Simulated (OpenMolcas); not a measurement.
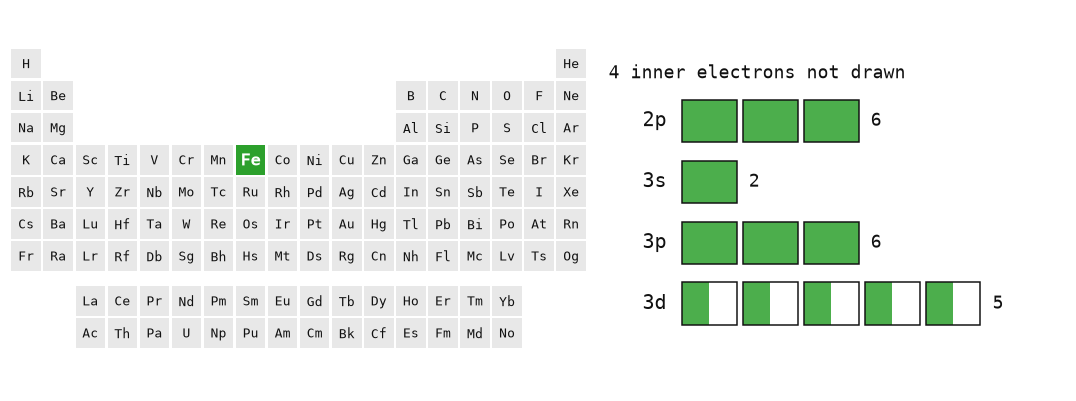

Figure 1. Left, the place of iron in the periodic table; right, the outer shells of the leading configuration of the lowest level: a box for each of the 2l + 1 orbitals, shaded by the share of the shell that is filled, with the electron count at the right.

**Multiconfigurational calculation: Fe³⁺ (part 1 of 2)**

System: Fe³⁺, among 6 point charges of −2.2 e at 1.9 Å, octahedron (Oh), whose field is part of the energies.
Method: state-averaged CASSCF, active space 5 electrons in the shell 3d, basis ANO-RCC-VDZP, DKH2 scalar Hamiltonian, spin-orbit coupling by RASSI with atomic mean-field integrals (OpenMolcas).

The input:
```
&GATEWAY
Coord
1

Fe 0.0 0.0 0.0
Basis=ANO-RCC-VDZP
Group=XYZ
NoMove
AngMom=0.0 0.0 0.0
AMFI
XField
3 Angstrom 0
1.900000 0.000000 0.000000 -2.200000
0.000000 1.900000 0.000000 -2.200000
0.000000 0.000000 1.900000 -2.200000
&SEWARD
&RASSCF
FileOrb=start.orb
Symmetry=1
Spin=6
nActEl=5 0 0
Inactive=3 6
Ras2=5 0
CIRoot=1 1 1
SDav=1
CIMx=300
Iter=120 100
PrWF=0.3
OrbListing=Nothing
MaxOrb=0
>>> COPY $Project.JobIph JOB001
&RASSCF
FileOrb=start.orb
Symmetry=1
Spin=4
nActEl=5 0 0
Inactive=3 6
Ras2=5 0
CIRoot=24 24 1
SDav=24
CIMx=300
Iter=120 100
PrWF=0.3
OrbListing=Nothing
MaxOrb=0
>>> COPY $Project.JobIph JOB002
&RASSCF
FileOrb=start.orb
Symmetry=1
Spin=2
nActEl=5 0 0
Inactive=3 6
Ras2=5 0
CIRoot=75 75 1
SDav=75
CIMx=300
Iter=120 100
PrWF=0.3
OrbListing=Nothing
MaxOrb=0
>>> COPY $Project.JobIph JOB003
&RASSI
NrOfJobIphs=3 1 24 75
1
1 2 3 4 5 6 7 8 9 10 11 12 13 14 15 16 17 18 19 20 21 22 23 24
1 2 3 4 5 6 7 8 9 10 11 12 13 14 15 16 17 18 19 20 21 22 23 24 25 26 27
28 29 30 31 32 33 34 35 36 37 38 39 40 41 42 43 44 45 46 47 48 49 50 51
52 53 54 55 56 57 58 59 60 61 62 63 64 65 66 67 68 69 70 71 72 73 74 75
IphNames
JOB001
JOB002
JOB003
EJob
SpinOrbit
DIPRint=1.0
SOCoupling=1000.0
Subsets=2
Property=9
'ANGMOM' 1 'ANGMOM' 2 'ANGMOM' 3 'MLTPL  1' 1 'MLTPL  1' 2 'MLTPL  1' 3
'AMFI' 1 'AMFI' 2 'AMFI' 3
SOProperty=3
'ANGMOM' 1 'ANGMOM' 2 'ANGMOM' 3
```

The file start.orb holds starting orbitals from an earlier step. A driver script formed the levels outside the program, from RASSI's spin-orbit matrix and the active-space energies, averaged over the components of each term or state.

Hardware: 1 CPU thread, shared host.

Command:
```bash
OMP_NUM_THREADS=1 MOLCAS_MEM=1689 MOLCAS_PROJECT=a pymolcas a.inp > a.log  # once for each step of the input, in one work folder
```

Log (extracts):
```
--- SEWARD ---
Basis set label: FE.ANO-RCC...5S4P2D1F.

      Electronic valence basis set:
      ------------------
      Associated Effective Charge  26.000000 au
      Associated Actual Charge     26.000000 au
      Nuclear Model: Point charge

      Shell  nPrim  nBasis  Cartesian Spherical Contaminant
         s      21       5        X
         p      15       4        X
         d      10       2                 X
         f       6       1                 X
                  Relativistic Douglas-Kroll-Hess integrals:
                    - DKH order of Hamiltonian: 2
                    - DKH order of Properties : 0
                  Atomic mean-field integrals
--- RASSCF ---
Wave function specifications:
      -----------------------------

      Number of closed shell electrons          18
      Number of electrons in active shells       5
      Max number of holes in RAS1 space          0
      Max nr of electrons in RAS3 space          0
      Number of inactive orbitals                9
      Number of active orbitals                  5
      Number of secondary orbitals              20
      Spin quantum number                      2.5
      State symmetry                             1
Orbital specifications:
      -----------------------

      Symmetry species                           1   2
                                                ag  au
      Frozen orbitals                            0   0
      Inactive orbitals                          3   6
      Active orbitals                            5   0
      RAS1 orbitals                              0   0
      RAS2 orbitals                              5   0
      RAS3 orbitals                              0   0
      Secondary orbitals                         7  13
      Deleted orbitals                           0   0
      Number of basis functions                 15  19
      Number of CSFs                             1
      Number of root(s) required                 1
      Iter CI   SX   CI       RASSCF       Energy    max ROT     max BLB   max BLB  Level Ln srch  Step   QN
          iter iter root      energy       change     param      element    value   shift minimum  type update
 Nr of preliminary CI iterations:   1
      Total energies have been shifted. Add                -1000.00 au
        1   1    6    1  -280.23673325    0.00E+00  -1.70E-01*   6  13 1  3.87E-01*  0.37   0.00    SX    NO
        2   1    5    1  -280.49357002   -2.57E-01* -2.32E-02    6  12 2  2.23E-01*  0.69   0.00    SX    NO
        3   1    5    1  -280.51012975   -1.66E-02* -1.21E-02    6  13 1  2.50E-02*  0.62   0.00    SX    NO
        4   1    5    1  -280.51112493   -9.95E-04*  1.36E-03    5  11 2  1.46E-02*  0.64   0.00    SX    NO
        5   1    4    1  -280.51119876   -7.38E-05* -8.43E-04    6  13 1  1.91E-03*  0.63   0.92    QN   YES
        6   1    4    1  -280.51120442   -5.66E-06*  2.10E-04    8  15 1  3.52E-04*  0.63   1.21    QN   YES
        7   1    3    1  -280.51120463   -2.04E-07*  4.63E-06    6   9 2 -1.82E-05   0.63   1.01    QN   YES
        8   1    3    1  -280.51120463   -4.10E-10  -2.15E-06    5  11 2 -3.75E-06   0.63   1.34    QN   YES
      Convergence after  8 iterations
        9   1    3    1  -280.51120463   -3.64E-11  -2.15E-06    6   9 2  6.15E-07   0.63   1.34    QN   YES
      Natural orbitals and occupation numbers for root  1
      sym 1:   1.000000   1.000000   1.000000   1.000000   1.000000
::    RASSCF root number  1 Total energy:  -1280.51120463
--- RASSCF ---
Wave function specifications:
      -----------------------------

      Number of closed shell electrons          18
      Number of electrons in active shells       5
      Max number of holes in RAS1 space          0
      Max nr of electrons in RAS3 space          0
      Number of inactive orbitals                9
      Number of active orbitals                  5
      Number of secondary orbitals              20
      Spin quantum number                      1.5
      State symmetry                             1
Orbital specifications:
      -----------------------

      Symmetry species                           1   2
                                                ag  au
      Frozen orbitals                            0   0
      Inactive orbitals                          3   6
      Active orbitals                            5   0
      RAS1 orbitals                              0   0
      RAS2 orbitals                              5   0
      RAS3 orbitals                              0   0
      Secondary orbitals                         7  13
      Deleted orbitals                           0   0
      Number of basis functions                 15  19
      Number of CSFs                            24
      Number of root(s) required                24
      Iter CI   SX   CI       RASSCF       Energy    max ROT     max BLB   max BLB  Level Ln srch  Step   QN
          iter iter root      energy       change     param      element    value   shift minimum  type update
 Nr of preliminary CI iterations:   1
      Total energies have been shifted. Add                -1000.00 au
        1   1    3    0  -280.29475468    0.00E+00  -1.29E-02    8  15 1 -2.38E-02*  0.63   0.00    SX    NO
        2   1    5    0  -280.29620546   -1.45E-03* -1.60E-03    6  10 2 -1.80E-02*  0.61   0.00    SX    NO
        3   1    4    0  -280.29632046   -1.15E-04*  1.07E-03    5  12 1 -1.94E-03*  0.61   0.00    SX    NO
        4   1    4    0  -280.29633021   -9.74E-06*  1.25E-04    6  10 2 -1.41E-03*  0.61   0.00    SX    NO
        5   1    4    0  -280.29633106   -8.55E-07*  1.15E-04    7  14 1 -1.76E-04*  0.61   1.13    QN   YES
        6   1    3    0  -280.29633115   -8.58E-08*  4.69E-06    6  13 1  8.94E-06   0.61   1.02    QN   YES
        7   1    3    0  -280.29633115   -2.66E-10   2.76E-06    6  13 1  3.91E-06   0.61   1.41    QN   YES
      Convergence after  7 iterations
        8   1    3    0  -280.29633115   -3.09E-11   2.76E-06    6   7 2 -2.75E-07   0.61   1.41    QN   YES
      Natural orbitals and occupation numbers for root  1
      sym 1:   1.020798   1.625963   0.357001   1.169577   0.826660
      Natural orbitals and occupation numbers for root  2
      sym 1:   1.513535   1.004202   0.705377   1.299298   0.477588
      Natural orbitals and occupation numbers for root  3
      sym 1:   1.530787   1.003834   0.720636   1.282417   0.462326
::    RASSCF root number  1 Total energy:  -1280.35243722
::    RASSCF root number  2 Total energy:  -1280.35243722
::    RASSCF root number  3 Total energy:  -1280.35243722
::    RASSCF root number  4 Total energy:  -1280.34408218
::    RASSCF root number  5 Total energy:  -1280.34408218
::    RASSCF root number  6 Total energy:  -1280.34408218
::    RASSCF root number  7 Total energy:  -1280.34165038
::    RASSCF root number  8 Total energy:  -1280.34165038
::    RASSCF root number  9 Total energy:  -1280.34091260
::    RASSCF root number 10 Total energy:  -1280.30474899
::    RASSCF root number 11 Total energy:  -1280.30474899
::    RASSCF root number 12 Total energy:  -1280.30474899
::    RASSCF root number 13 Total energy:  -1280.30460508
::    RASSCF root number 14 Total energy:  -1280.30460508
::    RASSCF root number 15 Total energy:  -1280.30460508
::    RASSCF root number 16 Total energy:  -1280.29935786
::    RASSCF root number 17 Total energy:  -1280.29935786
::    RASSCF root number 18 Total energy:  -1280.22917435
::    RASSCF root number 19 Total energy:  -1280.22917435
::    RASSCF root number 20 Total energy:  -1280.22917435
::    RASSCF root number 21 Total energy:  -1280.22167794
::    RASSCF root number 22 Total energy:  -1280.22073234
::    RASSCF root number 23 Total energy:  -1280.22073234
::    RASSCF root number 24 Total energy:  -1280.22073234
--- RASSCF ---
Wave function specifications:
      -----------------------------

      Number of closed shell electrons          18
      Number of electrons in active shells       5
      Max number of holes in RAS1 space          0
      Max nr of electrons in RAS3 space          0
      Number of inactive orbitals                9
      Number of active orbitals                  5
      Number of secondary orbitals              20
      Spin quantum number                      0.5
      State symmetry                             1
Orbital specifications:
      -----------------------

      Symmetry species                           1   2
                                                ag  au
      Frozen orbitals                            0   0
      Inactive orbitals                          3   6
      Active orbitals                            5   0
      RAS1 orbitals                              0   0
      RAS2 orbitals                              5   0
      RAS3 orbitals                              0   0
      Secondary orbitals                         7  13
      Deleted orbitals                           0   0
      Number of basis functions                 15  19
      Number of CSFs                            75
      Number of root(s) required                75
      Iter CI   SX   CI       RASSCF       Energy    max ROT     max BLB   max BLB  Level Ln srch  Step   QN
          iter iter root      energy       change     param      element    value   shift minimum  type update
 Nr of preliminary CI iterations:   1
      Total energies have been shifted. Add                -1000.00 au
        1   1    3    0  -280.16835654    0.00E+00   7.80E-03    8  15 1 -1.44E-02*  0.61   0.00    SX    NO
        2   1    5    0  -280.16888243   -5.26E-04*  9.90E-04    6  10 2 -1.11E-02*  0.59   0.00    SX    NO
        3   1    4    0  -280.16892500   -4.26E-05*  6.56E-04    4  11 1 -1.19E-03*  0.59   0.00    SX    NO
        4   1    4    0  -280.16892861   -3.61E-06* -7.90E-05    6  10 2 -8.89E-04*  0.59   0.00    SX    NO
        5   1    4    0  -280.16892892   -3.12E-07* -6.33E-05    4  11 1 -1.06E-04*  0.59   1.06    QN   YES
        6   1    3    0  -280.16892895   -3.02E-08*  5.49E-06    4  11 1 -8.98E-06   0.59   1.07    QN   YES
        7   1    2    0  -280.16892895   -1.73E-10   9.20E-07    8  15 1  1.76E-06   0.59   1.09    QN   YES
      Convergence after  7 iterations
        8   1    2    0  -280.16892895   -6.14E-12   9.20E-07    8  15 1  5.39E-07   0.59   1.09    QN   YES
      Natural orbitals and occupation numbers for root  1
      sym 1:   1.068482   1.643488   0.260819   1.652010   0.375200
      Natural orbitals and occupation numbers for root  2
      sym 1:   1.674131   1.690698   0.328687   1.026851   0.279633
      Natural orbitals and occupation numbers for root  3
      sym 1:   0.322224   0.283114   1.677895   1.694468   1.022299
::    RASSCF root number  1 Total energy:  -1280.28466356
::    RASSCF root number  2 Total energy:  -1280.28466356
::    RASSCF root number  3 Total energy:  -1280.28466356
::    RASSCF root number  4 Total energy:  -1280.27886247
::    RASSCF root number  5 Total energy:  -1280.27652367
::    RASSCF root number  6 Total energy:  -1280.27652367
::    RASSCF root number  7 Total energy:  -1280.27652367
::    RASSCF root number  8 Total energy:  -1280.27512822
::    RASSCF root number  9 Total energy:  -1280.27512822
::    RASSCF root number 10 Total energy:  -1280.27512822
::    RASSCF root number 11 Total energy:  -1280.27270957
::    RASSCF root number 12 Total energy:  -1280.27270957
::    RASSCF root number 13 Total energy:  -1280.26912500
::    RASSCF root number 14 Total energy:  -1280.25124107
::    RASSCF root number 15 Total energy:  -1280.25124107
::    RASSCF root number 16 Total energy:  -1280.25124107
::    RASSCF root number 17 Total energy:  -1280.24450683
::    RASSCF root number 18 Total energy:  -1280.24450683
::    RASSCF root number 19 Total energy:  -1280.23511015
::    RASSCF root number 20 Total energy:  -1280.23511015
::    RASSCF root number 21 Total energy:  -1280.23511015
::    RASSCF root number 22 Total energy:  -1280.22635120
::    RASSCF root number 23 Total energy:  -1280.22635120
::    RASSCF root number 24 Total energy:  -1280.22635120
::    RASSCF root number 25 Total energy:  -1280.22620604
::    RASSCF root number 26 Total energy:  -1280.21776659
::    RASSCF root number 27 Total energy:  -1280.21776659
::    RASSCF root number 28 Total energy:  -1280.21776659
::    RASSCF root number 29 Total energy:  -1280.21412323
::    RASSCF root number 30 Total energy:  -1280.21412323
```

(Continued in part 2.) Outcome of the run: converged.

Cost: the OpenMolcas run behind this took 16 s on one thread (processor not recorded).
